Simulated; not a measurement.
# H_O in SnO2 (P4_2/mnm), charge +2, part 2 of 2

Wanted: the geometry of H_O at charge +2 in SnO2 (P4_2/mnm), and the states that it brings. We take a cell of 72 host atoms with 1 O taken out and 1 H put in.

Plane-wave PAW DFT, PBEsol; relaxation and single points of a defect supercell at fixed charge in a uniform background.

So far: Set-up; Relaxation, PBEsol.

### 2. Relaxation, PBEsol (continued)

Level of this step: plane-wave PAW DFT, PBEsol; relaxation of all atoms of a defect supercell at fixed charge in a uniform background; PAW set soft_1.

The steps of the relaxation:

```
step  energy less that of the first step (eV)  largest force component (eV/Å)
   1                                   0.0000                          1.8575
   2                                  -1.4366                          0.9270
   3                                  -1.7268                          0.1254
   4                                  -1.7343                          0.0640
   5                                  -1.7355                          0.0186
```

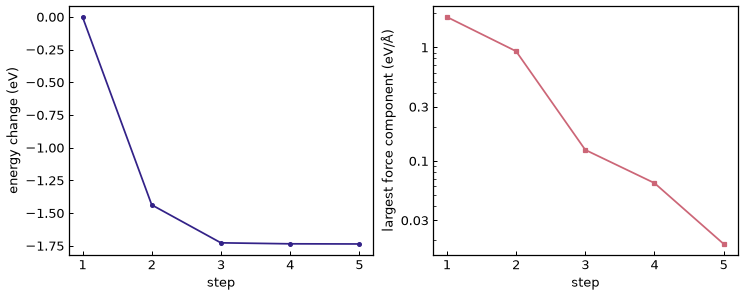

Energy and largest force along the relaxation.

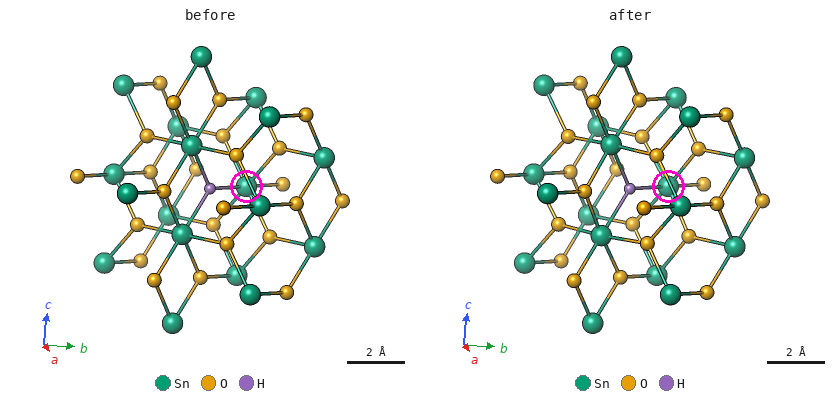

Before and after: the atoms that start within 5 Å of the centre. Sn25, which moves most, is ringed if it is among them.

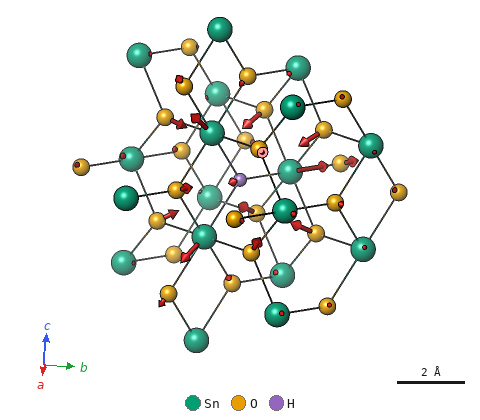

Displacements in the relaxation from the typed sites near the centre, exaggerated, the mean shift taken out; the longest in the cell stands for 0.10 Å.

The atoms that moved most (Å, from the sites as typed, ahead of the random displacement, the mean shift of all atoms taken out):

```csv
atom,dx,dy,dz,length
Sn25,-0.069,0.069,0.000,0.097
O33,0.049,-0.037,-0.026,0.067
Sn68,0.037,-0.037,0.040,0.066
O30,0.036,-0.047,0.026,0.065
Sn62,0.036,-0.035,-0.039,0.064
O27,0.044,-0.033,0.025,0.060
O36,0.033,-0.043,-0.026,0.060
O18,-0.013,0.038,-0.018,0.044
```

The largest force component ends at 0.0186 eV/Å, within the tolerance of 0.02 eV/Å. The energy fell by 1.74 eV, counted from the randomly displaced start.

Neighbours of H28 at the end:

| atom | distance (Å) |
| --- | --- |
| Sn62 | 2.114 |
| Sn68 | 2.121 |
| Sn25 | 2.187 |
| O47 | 2.553 |
| O63 | 2.874 |
| O18 | 2.877 |
| O12 | 2.877 |
| O69 | 2.879 |
| O30 | 2.880 |
| O33 | 2.882 |
| O27 | 2.885 |
| O36 | 2.888 |

### 3. Single point on the relaxed structure

The relaxed structure is kept and the sampling changed to a 2×2×2 shifted mesh. This run also reports how far each state near the gap is spread, and the spin density at the nuclei.

The sampling is now a 2×2×2 shifted mesh.

File qp2_M1.point/input.yaml:

```yaml
crystal:
  checkpoint: "../qp2_M1.relax.run"
  host: checkpoint
total_charge: 2
basis:
  ecutwfc: 420
  xc_grid: 2
hamiltonian:
  xc: pbesol
  pseudopotentials: { kind: paw, paw: { folder: soft_1 }, xc_functional: pbe }
kpoints:
  mp_grid: { grid: [2, 2, 2], shift: [0.5, 0.5, 0.5] }
magnetization:
  spin_polarized: true
  initial_magnetization: 1
  spin_locking: { lock_magnetization: hard }
scf:
  occupations: { method: fermi_dirac, width: 0.01 }
  max_iter: 60
output:
  forces: true
  eigenvalues: true
  charged_corrections:
    epsilon: [4.6, 4.6, 4.91]
    static_epsilon: [13.48, 13.48, 10.41]
    defect_position: [0.403126, 0.59683, 0.5]
  eigenstates: { localisation: true }
  populations: true
  efg: {}
checkpoint:
  read: "../qp2_M1.relax.run"
  write: "../qp2_M1.point.run"
  compress: false
  write_wavefunctions: false
  write_every: 100000
```

Run with:

```
dft run input.yaml --threads 4 --pin off --max-ram 15073MiB --backend cpu --events-out ev --progress --plain --runs-dir out
```

Numbers of over 12 decimals in the logs are rounded to 6 here.

Output:

```text
[...]
crystal.checkpoint: the structure is that of <dir>, a `relax` run, at its step 5: its result, under pbesol at a charge of 2 e; 72 atoms read, 0 with a starting moment; crystal.structure_sha256 for this input is
Sn: output.efg is read without spin–orbit coupling, which moves field gradients at and beside such atoms by some per cent and up to a factor of two; PAW files take it under magnetization.noncollinear and magnetization.spin_orbit
[...]
Crystal: 72 atoms, lattice volume = 876.309 Å³
Basis set: ecut = 420 eV, 17113 PW (Γ), exchange–correlation on 128×128×144 points (8 copies of the dense FFT grid, shifted against one another)
Bands: 381, of which v1, the nominal top of the filled ones, is band 309 counted from 1 (308 counted from 0)
Symmetry: 1 space group operations
[...]
k-points: 4 of 8 (time reversal used)
[...]
Stability of the state it starts from, as read at its close in the collinear treatment: not read negative (Ritz values of 1 − χ₀K, real part plus size of imaginary part, from 1.1 to 1.2, by its mixing steps under no symmetry); [...]
Starting moments: Σ|m| = 1 μB on 72 of 72 sites; this step starts from the density that it was given
[...]
iter 1 solved again at ethr=5.16e-7 eV; its pass at ethr=3.10e-3 eV (dr2=3.18e-3 eV) is discarded
[...]
SCF iter   9: F=-169192.126552 eV  HF=-169192.126552 eV  |F-HF|=1.16e-9  |Δ(HF+E_count)|=   2.33e-9  Δρ=2.71e-7 (↑2.32e-7 ↓2.71e-7)  dr2=1.96e-9  dr2_m=4.80e-11  M=1.000 μB ∫|m|=1.130 μB  ethr=1.00e-12  ⟨swp⟩=2.0  Hψ=5538  notcnv=0
SCF 1 converged in 9 iterations: F = -169192.126552 eV  dr2 = 1.96e-9
[...]
SCF converged after 9 iterations
[...]
Magnetization: 1.0000 μB (309.0000 up, 308.0000 down)
Absolute magnetization: 1.1306 μB (∫|ρ↑−ρ↓|, with the PAW one-centre terms)
[...]
Per-site moments (μB) at R_I (Å): [(-0.00060051, 0.851283), (-0.000653832, 0.851994), (0.027099, 0.852033), [... 69 left out ...]
Free energy (F): -169192.126552 eV
[...]
Internal energy: -169192.126552 eV  (E = F + TS)
E sigma→0 (E₀):  -169192.126552 eV
Entropy (-TS):   -0.000000 eV (-0.000 meV/atom)
Fermi energy:    8.823189 (↑ 9.954888, ↓ 8.708934) eV
[...]
--- Forces (eV/Å), atoms counted from 1 ---
  atom   1  Sn     0.00372668     0.00547243     0.00050652
  atom   2  Sn    -0.00643751     0.00709737    -0.00002203
  [... 22 atoms left out ...]
  atom  25  Sn     0.01424678    -0.00971125     0.00062027
  [... 1 atom left out ...]
  atom  27  O      0.01477326     0.00719908    -0.00437375
  atom  28  H      0.00139710    -0.00168656     0.00219169
  [... 1 atom left out ...]
  atom  30  O     -0.00422635     0.00351248    -0.01028674
  [... 2 atoms left out ...]
  atom  33  O     -0.00924637     0.00160868     0.00930210
  [... 2 atoms left out ...]
  atom  36  O     -0.00869568    -0.01942428     0.00730710
  [... 10 atoms left out ...]
  atom  47  O      0.00621873    -0.00414908    -0.00371635
  [... 14 atoms left out ...]
  atom  62  Sn    -0.00639417    -0.02036126    -0.00678419
  [... 5 atoms left out ...]
  atom  68  Sn     0.01688495     0.00415871     0.00524796
  atom  69  O     -0.01744398     0.00533109    -0.00802066
  [... 3 atoms left out ...]
  max |Σ_I F_I| component: 1.59e-5 eV/Å
--- PAW observables at the nuclei: V_zz in 10²¹ V/m², potentials from the cell's mean, atoms counted from 1 ---
  [... 48 lines on atoms farther from the defect left out ...]
  atom  25  Sn V_zz =    -8.745228   η = 0.7190   by run symmetry: allowed
            electrostatic potential = -8173.971494 V   contact ρ = 1309578.673633 e/Å³   contact ρ_s (e/Å³): all electrons -0.111048, valence -0.109400
  [... 2 lines on atoms farther from the defect left out ...]
  atom  27  O  V_zz =   -10.299815   η = 0.1884   by run symmetry: allowed
[...]
atom  28  H  V_zz =    -0.435261   η = 0.4341   by run symmetry: allowed
[...]
atom  30  O  V_zz =   -10.302362   η = 0.1895   by run symmetry: allowed
[...]
atom  33  O  V_zz =   -10.300267   η = 0.1899   by run symmetry: allowed
[...]
atom  36  O  V_zz =   -10.298763   η = 0.1889   by run symmetry: allowed
[...]
atom  47  O  V_zz =   -11.360045   η = 0.0848   by run symmetry: allowed
[...]
atom  62  Sn V_zz =   +10.700826   η = 0.1037   by run symmetry: allowed
[...]
atom  68  Sn V_zz =   +10.825379   η = 0.1032   by run symmetry: allowed
[...]
atom  69  O  V_zz =   -10.476628   η = 0.2989   by run symmetry: allowed
[...]
F Makov-Payne    = n/a  (the rows are of the electrons' constant alone; dft place-levels tells what screens the charge)
[...]
--- Band table (eV; the first three rows and the last of 8) ---
[...]
[... further k-points left out ...]
--- Löwdin populations: 72 sites ---
  site symbol       q [e]    m [muB]
     0     Sn     12.2640    -0.0032
     1     Sn     12.2610    -0.0035
  [... 22 atoms left out ...]
    24     Sn     12.3239    -0.0017
  [... 1 atom left out ...]
    26      O      6.7717     0.0128
    27      H      1.2213     0.0010
  [... 1 atom left out ...]
    29      O      6.7717     0.0125
  [... 2 atoms left out ...]
    32      O      6.7717     0.0125
  [... 2 atoms left out ...]
    35      O      6.7716     0.0128
  [... 10 atoms left out ...]
    46      O      6.7675     0.0101
  [... 14 atoms left out ...]
    61     Sn     12.3315    -0.0019
  [... 5 atoms left out ...]
    67     Sn     12.3305    -0.0019
    68      O      6.7748     0.0159
  [... 3 atoms left out ...]
  spilling = 0.004739 (of n_electrons = 617.000000)
```

Elapsed: 4.5 min, on 4 threads of Arm Neoverse V1, shared host; peak memory 6.2 GiB.

Reading the cycles: dr2 is the Hartree energy of the density residual (eV), the measure of convergence; HF is the Harris–Foulkes estimate of the energy, which meets the free energy F at convergence.

Under PBEsol at a 2×2×2 shifted mesh the largest force component on this structure is 0.02 eV/Å.

States next to the filling edge at the first k-point, on the run's own zero (eigenstates.tsv). The participation number counts the atoms that a state is spread over, of 72; bands count from 0.

```csv
spin,band,energy (eV),occupation,participation,largest share on,share
down,302,8.386,1.00,29.6,O22,0.06
down,303,8.438,1.00,33.1,O64,0.06
down,304,8.461,1.00,32.5,O11,0.06
down,305,8.518,1.00,28.9,O3,0.08
down,306,8.526,1.00,28.9,O39,0.07
down,307,8.554,1.00,38.9,O17,0.04
down,308,8.857,0.00,45.3,O16,0.03
down,309,11.206,0.00,69.6,H28,0.02
down,310,11.967,0.00,23.9,Sn25,0.13
down,311,12.212,0.00,20.6,Sn68,0.11
down,312,12.809,0.00,62.9,Sn68,0.03
up,303,8.382,1.00,34.4,O64,0.05
up,304,8.400,1.00,34.0,O11,0.06
up,305,8.455,1.00,31.1,O60,0.06
up,306,8.464,1.00,32.1,O39,0.06
up,307,8.491,1.00,38.2,O17,0.04
up,308,8.789,1.00,45.8,O5,0.03
up,309,11.190,0.00,69.6,H28,0.02
up,310,11.956,0.00,24.1,Sn25,0.13
up,311,12.202,0.00,20.8,Sn68,0.11
up,312,12.794,0.00,62.8,Sn68,0.03
up,313,12.985,0.00,64.3,Sn2,0.03
```

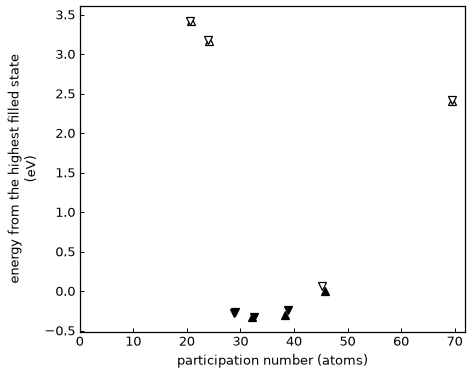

States next to the filling edge at the first k-point: energy against spread. Filled marks are occupied, open marks empty; triangles up and down are the spins.

Under PBEsol at the first k-point of a 2×2×2 shifted mesh, the highest filled state is spin up, spread over 46 of 72 atoms, and the lowest empty one, 0.07 eV above it, is spin down, spread over 45 of 72 atoms.

Löwdin populations of the atoms near the centre, and their excess over far atoms of the same element, which can also hold differences between inequivalent host sites (the log counts sites from 0):

```csv
atom,distance from the centre (Å),electrons,excess
H28,0.02,1.221,-
Sn68,2.13,12.331,0.069
Sn62,2.13,12.331,0.070
Sn25,2.17,12.324,0.063
O47,2.57,6.768,-0.006
O33,2.87,6.772,-0.001
O30,2.87,6.772,-0.001
O36,2.87,6.772,-0.002
```

The atoms' spheres hold 0.94 of the 1 μB, none over 0.03 μB.

Contact couplings A = (2/3) μ0 ge μB gN μN ρs / (2S h), for each element's most abundant magnetic isotope:

```csv
atom,isotope,distance from the centre (Å),contact spin density (e/Å³),A (MHz)
Sn20,119Sn,6.23,-0.189,46.9
Sn38,119Sn,6.23,-0.189,46.9
Sn2,119Sn,7.24,-0.187,46.5
Sn37,119Sn,5.69,-0.185,46.0
Sn49,119Sn,5.69,-0.185,46.0
Sn1,119Sn,4.84,-0.175,43.6
Sn67,119Sn,4.83,-0.175,43.5
Sn13,119Sn,4.83,-0.175,43.5
Sn55,119Sn,4.83,-0.175,43.4
Sn26,119Sn,4.28,-0.174,43.2
```

### 4. Results

```
charge                                                                 : +2
total moment                                                           : 1.00 μB, locked in the input
energy gained in the first finished relaxation of this state as set up : 1.74 eV, from the randomly displaced start
largest displacement from the ideal sites                              : 0.10 Å
neighbours of H28                                                      : Sn 2.11, Sn 2.12, Sn 2.19, O 2.55, O 2.87, O 2.88, O 2.88, O 2.88, O 2.88, O 2.88, O 2.88, O 2.89 Å
move of H28 off its site                                               : 0.02 Å
highest filled state at the first k-point                              : spin up, spread over 46 of 72 atoms
lowest empty state at the first k-point                                : 0.07 eV above it, spin down, spread over 45 of 72 atoms
```

What this shows: At charge +2 the cell relaxes by 1.74 eV from its start (a figure that depends in part on that start) in its first finished relaxation; after the last one (PBEsol) atoms stand up to 0.10 Å from the ideal sites; at the first k-point the highest filled state is spread over 46 of 72 atoms and the lowest empty one lies 0.07 eV above it. The energy fell by 1.736 eV from the randomly displaced start; against the sites as typed, Sn25 ends farthest off, by 0.10 Å, once the mean shift is taken out. Under PBEsol the spin or a carrier reads as spread out; as far as it is, those hyperfine couplings shrink as the cell grows and aren't those of a centre alone. What this leaves open: PBEsol makes the gap too small and tends to spread out bound carriers; spin–orbit coupling, which can matter with heavy atoms, is left out.

[Logs are printed without paths, hosts, clocks, repeated set-up lines and the standing remarks that a program may print on its own settings, such as how far it seeks lower states.]

[Hosts, paths, dates, database ids (printed as entryN), source tags and the programs' standing remarks are cut or masked in the printed files.]

[A defect's name tells the site on which it was built; relaxed atoms can leave that site.]

[For some hosts the program warned that the k-mesh of the response run may be too coarse for force constants and the static dielectric constant; such warnings are not shown here.]
